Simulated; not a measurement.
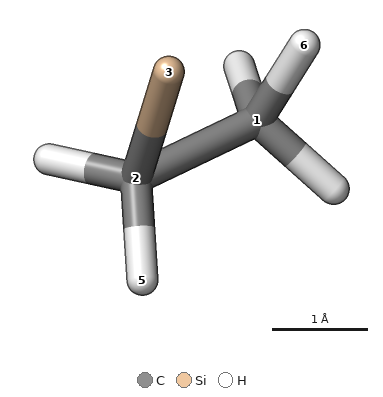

**Figure 1.** The input geometry (stick view, seen at a tilt; atoms are numbered from 1 in the order of the input). Bond lengths as drawn: C–C 1.54 Å, C–H 1.09 to 1.15 Å and C–Si 1.82 Å.

**Run report: C2H5Si (charge +1), single-point calculation**

System: C2H5Si, charge +1.
Method: RKS r2SCAN-D4/def2-TZVPP.

The geometry comes from this level: PBE0-D4/def2-TZVP.

### Input file
```yaml
crystal:
  periodic: [false, false, false]
  atoms:
    - {symbol: C, position_ang: [-1.048460, 0.781867, -0.178861]}
    - {symbol: C, position_ang: [0.010187, -0.333211, -0.215102]}
    - {symbol: Si, position_ang: [0.580221, 0.403817, 1.349917]}
    - {symbol: H, position_ang: [-0.950399, 1.494650, -0.996397]}
    - {symbol: H, position_ang: [0.704322, -0.271059, -1.055816]}
    - {symbol: H, position_ang: [-0.961928, 1.472516, 0.740194]}
    - {symbol: H, position_ang: [-2.065358, 0.406369, -0.074039]}
    - {symbol: H, position_ang: [-0.395347, -1.345058, -0.152726]}
basis:
  gaussian: {orbitals: def2-TZVPP}
total_charge: 1
hamiltonian: {xc: r2scan, dispersion: d4}
```

Machine: 2 threads of Arm Neoverse V2, 23 GiB of memory available, shared host.

Run as:
```bash
dft run in.yaml --threads 2 --pin off --events-out ev --progress --plain --max-ram 4352MiB
```

### The program's output
```
Functional definition: r2SCAN
  name "r2SCAN"
  cite "Furness, Kaplan, Ning, Perdew & Sun, J. Phys. Chem. Lett. 11, 8208 (2020) doi:10.1021/acs.jpclett.0c02405"
  cite "Furness, Kaplan, Ning, Perdew & Sun, J. Phys. Chem. Lett. 11, 9248 (2020) doi:10.1021/acs.jpclett.0c03077"
  parent r2scan
  parameter k0 = 0.174
  parameter k1 = 0.065
  parameter a1 = 4.9479
  exchange = r2scan_x(k0 = k0, k1 = k1, a1 = a1)
  correlation = r2scan_c
943 factors; their error is unknown
mean field evaluation 1: about -10000.6189 eV, gradient 9.5e1 eV
mean field evaluation 2: about -9890.4640 eV, gradient 1.8e2 eV
mean field evaluation 4: about -10022.1481 eV, gradient 1.4e1 eV
mean field evaluation 8: about -10022.6616 eV, gradient 6.3e-2 eV
mean field evaluation 16: about -10022.6303 eV, gradient 6.0e-5 eV
mean field -10022.63028500 eV, -368.3248693908 hartree, gradient 5.9e-5 eV, S^2 0.000000; 0 other end points of the search recorded, 0 dependent functions left out
reference -10022.63029544 eV, -368.3248697745 hartree; 15, 15 occupied and 159, 159 virtual orbitals, 943 factors
Total energy: -10022.65546657 eV, -368.3257947967 hartree
```

### Summary

| quantity | value |
| --- | --- |
| outcome | converged |
| total energy | −10022.6555 eV |
| mean-field energy | −10022.6303 eV |
| dispersion energy | −0.0252 eV |
| SCF solution under orbital rotations | stable |
| wall time | 2.8 s (CPU time 5.2 s) |
| peak memory | 0.18 GiB |
